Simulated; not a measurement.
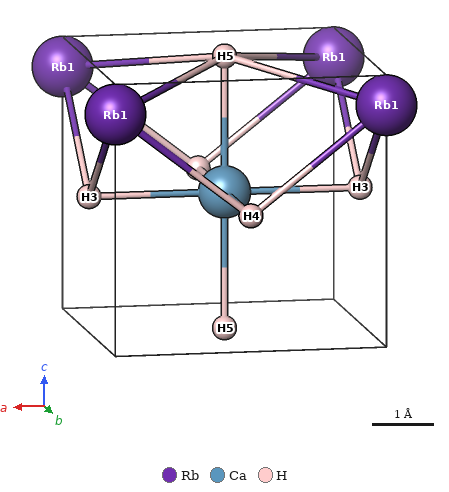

The input geometry (ball-and-stick view of the cell of the calculation, seen at an oblique angle; atoms are numbered from 1 in the order of the input). An atom can appear more than once, as a periodic image.

**Single-point calculation, with input and output: RbCaH3**

The run: single-point calculation of RbCaH3 (P4mm, 5 atoms in the cell). Method and program: DFT r2SCAN, scalar-relativistic, plane waves, PAW, no spin polarisation.

The structure derives from an entry of the Crystallography Open Database. It belongs to a series of runs on one base structure; here: all Rb atoms moved -0.500 Å, as atom 1 along Cartesian [0 0 1]. Figures and captions count atoms from 1; the log counts them from 0 in places.

## Input file
```yaml
crystal:
  lattice:
    - [4.547, 0.0, 0.0]
    - [0.0, 4.547, 0.0]
    - [0.0, 0.0, 4.547]
  atoms:
    - { symbol: Rb, position: [0.0, 0.0, -0.1099626127] }
    - { symbol: Ca, position: [0.5, 0.5, 0.5] }
    - { symbol: H, position: [0.0, 0.5, 0.5] }
    - { symbol: H, position: [0.5, 0.0, 0.5] }
    - { symbol: H, position: [0.5, 0.5, 0.0] }
basis:
  ecutwfc: 500
kpoints:
  mp_grid: { grid: [6, 6, 6] }
hamiltonian:
  xc: r2scan
scf:
  occupations: { method: gaussian, width: 0.05 }
output:
  forces: true
  stress: true
  eigenvalues: true
  write_density: true
  write_potential: true
  elf: true
  volumetric_format: npy
```

Machine: 1 thread of Arm Neoverse V1, 24 GiB of memory available, shared host.

Run as:
```bash
dft run input.yaml --threads 1 --pin off --max-ram 2560MiB --backend cpu --events-out ev --progress --plain --runs-dir out
```

## Output
```
Engine: dft, aarch64-unknown-linux-gnu
Pseudopotentials: kind: paw
Pseudopotential: Rb, paw, valence charge 9, recommended cutoff 500 eV (meta_gga), Rb.paw
Pseudopotential: Ca, paw, valence charge 10, recommended cutoff 500 eV (meta_gga), Ca.paw
Pseudopotential: H, paw, valence charge 1, recommended cutoff 500 eV (meta_gga), H.paw
Functional definition: r2SCAN
  parameter k0 = 0.174
  parameter k1 = 0.065
  parameter a1 = 4.9479
  exchange = r2scan_x(k0 = k0, k1 = k1, a1 = a1)
  correlation = r2scan_c
Crystal: 5 atoms, lattice volume = 94.010 Å³
Basis set: ecut = 500 eV, 2373 PW (Γ), exchange–correlation on 144×144×144 points (64 copies of the dense FFT grid, shifted against one another)
Bands: 16, of which v1, the nominal top of the filled ones, is band 11 counted from 1 (10 counted from 0)
Symmetry: 8 space group operations
Space group: P4mm (ITA 99), of the structure as read, at distance tolerance 4.5e-5 Å
k-points: 40 of 216 (time reversal used)
Non-local potential: Rb, projectors of the file, l = 0: 3, l = 1: 2, l = 2: 2
Non-local potential: Ca, projectors of the file, l = 0: 3, l = 1: 2, l = 2: 2
Non-local potential: H, projectors of the file, l = 0: 2, l = 1: 1
PAW form: soft (Blöchl's): semilocal exchange-correlation on the pseudo side does not see the compensation charge
PAW frozen core: Rb, regenerated for the run's functional (the file was generated under x = pbe(κ = 0.804, μ = 0.2195149727645171), c = pbe(β = 0.06672455060314922))
PAW frozen core: Ca, regenerated for the run's functional (the file was generated under x = pbe(κ = 0.804, μ = 0.2195149727645171), c = pbe(β = 0.06672455060314922))
PAW one-centre angular grid: Rb, 302 points (default); XC on 160 Gauss nodes
PAW one-centre angular grid: Ca, 302 points (default); XC on 160 Gauss nodes
PAW one-centre angular grid: H, 302 points (default); XC on 160 Gauss nodes
Initial density: superposition of atomic densities (neutral atoms: chi_scale 0, normalization atom), corrected by the library's trained network
Initial wavefunctions: pseudopotential atomic-orbital guess
Functional: x = r2scan, c = r2scan; τ floored in thin density (d = 2e-4 eV/Å³)
SCF iter   1: F=—  HF=-5149.819578 eV  |F-HF|=—  |Δ(HF+E_count)|=         —  Δρ=4.28e-3  dr2=1.20e-2  dr2_τ=6.52e-3  ethr=1.77e-3  ⟨swp⟩=7.8  Hψ=4352  notcnv=0
preconditioner: auto → Resta (q_TF=auto, 2.142 Å⁻¹)  ε∞=2.4  [insulator: Δε(μ)=3.764 eV  Ē_g=11.295 eV  σ=0.050 eV  W_gap=1.00  n_scr=18 (ndim 8)  ℏωp=13.3 eV  f_vac=0.000  D(μ)=0.00/eV (n_scr^D=0)  ε∞_Penn≈2.4]
SCF iter   2: F=—  HF=-5149.842765 eV  |F-HF|=—  |Δ(HF+E_count)|=   2.32e-2  Δρ=2.18e-3  dr2=3.22e-3  dr2_τ=1.80e-4  ethr=5.45e-5  ⟨swp⟩=2.9  Hψ=1621  notcnv=0  defer=40
SCF iter   3: F=—  HF=-5149.842995 eV  |F-HF|=—  |Δ(HF+E_count)|=   2.30e-4  Δρ=3.32e-4  dr2=5.44e-5  dr2_τ=1.85e-5  ethr=1.47e-5  ⟨swp⟩=2.1  Hψ=1083  notcnv=0  defer=40
SCF iter   4: F=—  HF=-5149.843062 eV  |F-HF|=—  |Δ(HF+E_count)|=   6.68e-5  Δρ=1.08e-4  dr2=6.27e-6  dr2_τ=6.03e-7  ethr=2.47e-7  ⟨swp⟩=3.0  Hψ=1004  notcnv=0  defer=40
SCF iter   5: F=—  HF=-5149.843069 eV  |F-HF|=—  |Δ(HF+E_count)|=   7.06e-6  Δρ=1.44e-5  dr2=1.69e-7  dr2_τ=1.49e-8  ethr=2.85e-8  ⟨swp⟩=2.0  Hψ=841  notcnv=0  defer=40
SCF iter   6: F=-5149.843069 eV  HF=-5149.843069 eV  |F-HF|=3.06e-10  |Δ(HF+E_count)|=   2.35e-8  Δρ=2.85e-6  dr2=5.66e-9  dr2_τ=7.28e-10  ethr=4.55e-10  ⟨swp⟩=14.5  Hψ=5121  notcnv=0
SCF 1 converged in 6 iterations: F = -5149.843069 eV  dr2 = 5.66e-9
  greatest PAW one-centre occupation: 0.995 electrons in one spin orbital (limit 2), on the Ca atom at site 1 (counted from 0), in its partial waves of l = 0
```

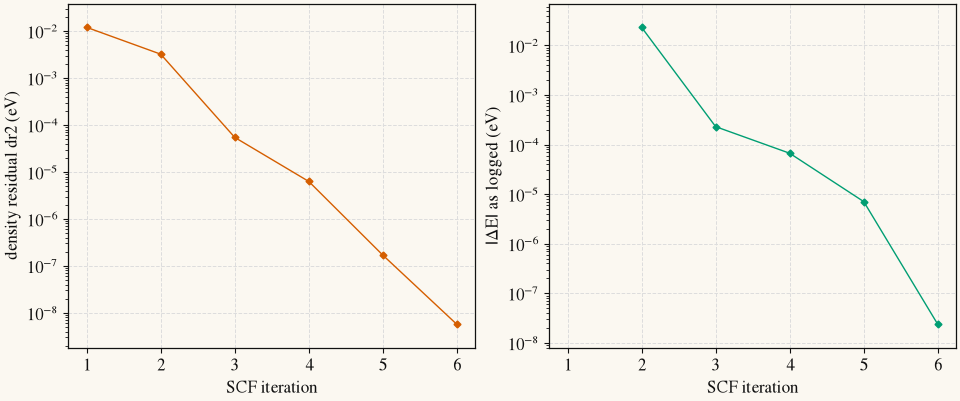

Convergence of the self-consistent field: density residual dr2 and size of the energy change against the SCF iteration. The residual falls at every step.

```
SCF converged after 6 iterations
Free energy (F): -5149.843069 eV
Harris-Foulkes:  -5149.843069 eV  (|F-HF|=3.06e-10)
Internal energy: -5149.843069 eV  (E = F + TS)
E sigma→0 (E₀):  -5149.843069 eV
Fermi energy:    3.599877 eV
--- Per-component energies (eV) ---
  E_band       = -277.543509
  E_kinetic    = 511.648103
  E_local      = -1434.935341  (includes V_loc(G=0)·N_el)
  E_nonlocal   = 239.305612
  E_hartree    = 434.410837
  E_xc         = -289.326290
  E_vxc        = -383.061158  (∫ρ·V_xc dr)
  E_paw        = -3499.990997  (= ΣΔE_a)
  E_vpaw       = -100.589061  (= ΣTr[D̂ρ^β])
  E_aug_tail   = -0.001341  (compensation charges beyond the density's cutoff)
  E_vtau       = 21.268717  (kinetic-family band-sum trace: ∫τ·v_τ [+ j·A + Jᵃ·Aᵃ] dr)
  E_ewald      = -1110.586060
  E_core_change = -0.367593  (= ΣΔE_core)
  E_smearing   = -0.000000  (= −TS)
  E_closure    = 0.000000  (closes the sum)
  Σ components = -5149.843069   (vs F -5149.843069, Δ=0.00e0)
--- Forces (eV/Å), atoms counted from 1 ---
  atom   1  Rb    -0.00000000     0.00000000     0.60608719
  atom   2  Ca     0.00000000     0.00000000    -0.43194905
  atom   3  H     -0.00000000     0.00000000    -0.02090479
  atom   4  H      0.00000000     0.00000000    -0.02090479
  atom   5  H     -0.00000000     0.00000000    -0.13237383
  max |Σ_I F_I| component: 4.53e-5 eV/Å
--- Stress (GPa, compression-positive) ---
        0.265209       0.000000       0.000000
        0.000000       0.265209       0.000000
        0.000000       0.000000       0.035816
  P = ⅓ Tr σ = 0.1887 GPa (1.887 kbar)
--- Band table (eV; the first three rows and the last of 40) ---
  k-point 0: bands = ["-38.3216", "-24.4089", "-18.4569", "-18.4569", "-18.4413", "-7.9310", "-7.9158", "-7.9158", "-0.9386", "1.2362", "1.4531", "8.3863", "8.4068", "8.6049", "8.6049", "9.8486"]
  k-point 1: bands = ["-38.3214", "-24.4075", "-18.4565", "-18.4565", "-18.4490", "-7.9776", "-7.9127", "-7.9127", "-0.7239", "1.2834", "1.4637", "8.2403", "8.4094", "8.4094", "8.4435", "9.5341"]
  k-point 2: bands = ["-38.3210", "-24.4047", "-18.4644", "-18.4557", "-18.4557", "-8.0678", "-7.9066", "-7.9066", "-0.1864", "1.3543", "1.3828", "8.0823", "8.0842", "8.0842", "8.5679", "8.7441"]
  k-point 39: bands = ["-38.3188", "-24.3909", "-18.4860", "-18.4860", "-18.4700", "-8.0425", "-8.0425", "-8.0323", "1.5170", "1.5170", "1.5791", "6.6758", "6.6758", "6.7917", "7.9621", "8.7583"]
```

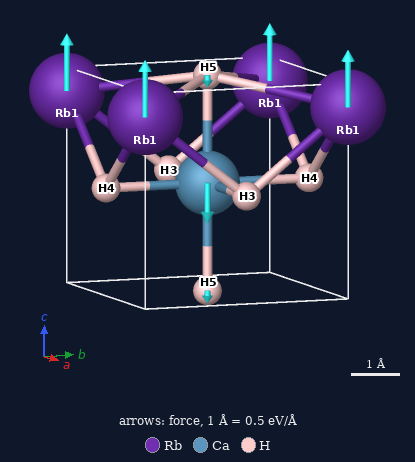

Forces on the atoms as teal arrows (ball-and-stick view of the cell of the calculation, seen slightly off an axis; atoms are numbered from 1 in the order of the input); the smallest are left out. The largest act on Rb1 (0.61 eV/Å); Ca2 (0.43 eV/Å). The geometry is not a stationary point of this energy.

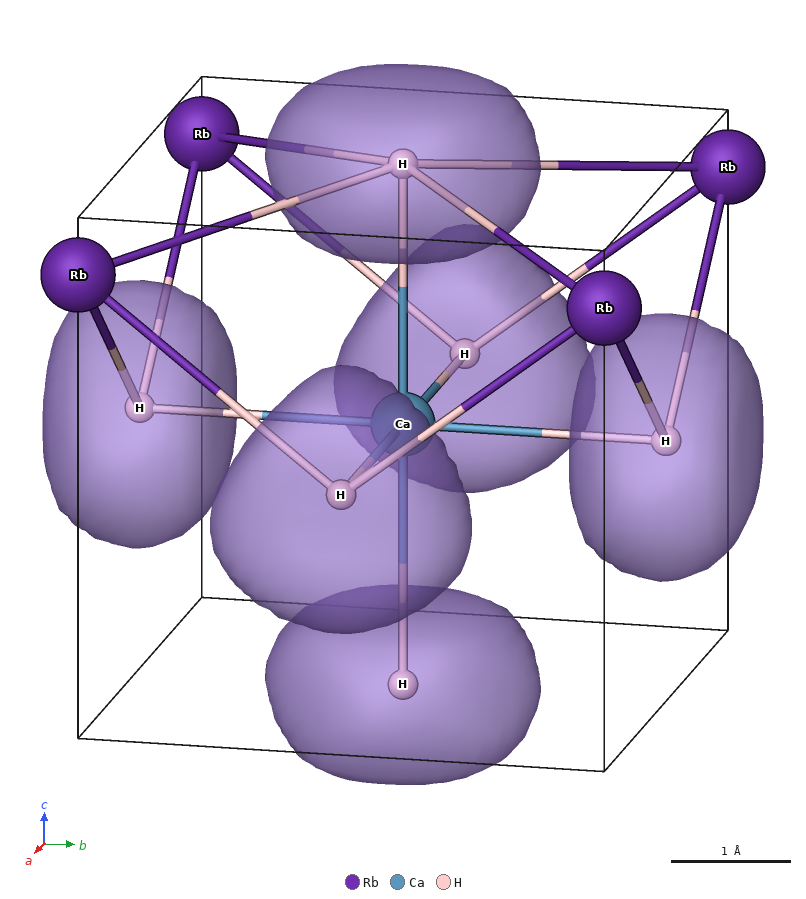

Isosurface of the ELF at 0.85 (purple), seen slightly off an axis. Only the valence region is drawn (cores and ρ < 0.01 e/Å³ removed). Sticks mark near contacts. The outline is the cell set on symmetry axes. Along the contacts the grid gives the following. Ca–H (2.27 Å): the ELF climbs to about 1 towards the hydrogen, as it does in any bond to H. Rb–H (2.88 Å): the ELF climbs to about 1 towards the hydrogen. Core electrons are frozen (PAW), so the fields are smoothed inside the atomic spheres.

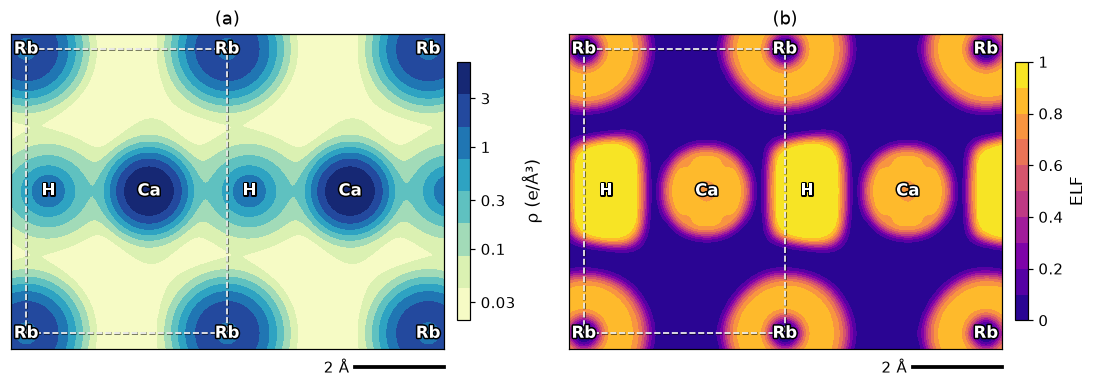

(a) valence electron density; (b) ELF on the (11̄0) plane of the conventional cell. The section cuts through Rb, Ca and H sites. Ca–H (2.27 Å): the density is about 0.22 e/Å³ at the midpoint, with its minimum of 0.18 e/Å³ about 1.3 Å from Ca; the ELF climbs to about 1 towards the hydrogen. Away from the nuclei the density in this plane falls to 0.01 e/Å³ at its lowest. The strong features right at Rb and Ca lie inside the PAW spheres (semicore, d or f shells) and say nothing about bonding.

## Results in brief

- outcome: converged
- space group (tolerance 0.01 Å): P4mm (99)
- electrons treated: 22
- free energy: −5149.8431 eV
- Fermi energy: 3.600 eV
- gap on the k-point mesh: 3.76 eV
- pressure: 0.19 GPa
- largest force (length of the vector): 0.606 eV/Å
- wall time: 20 s
- peak memory: 0.55 GiB
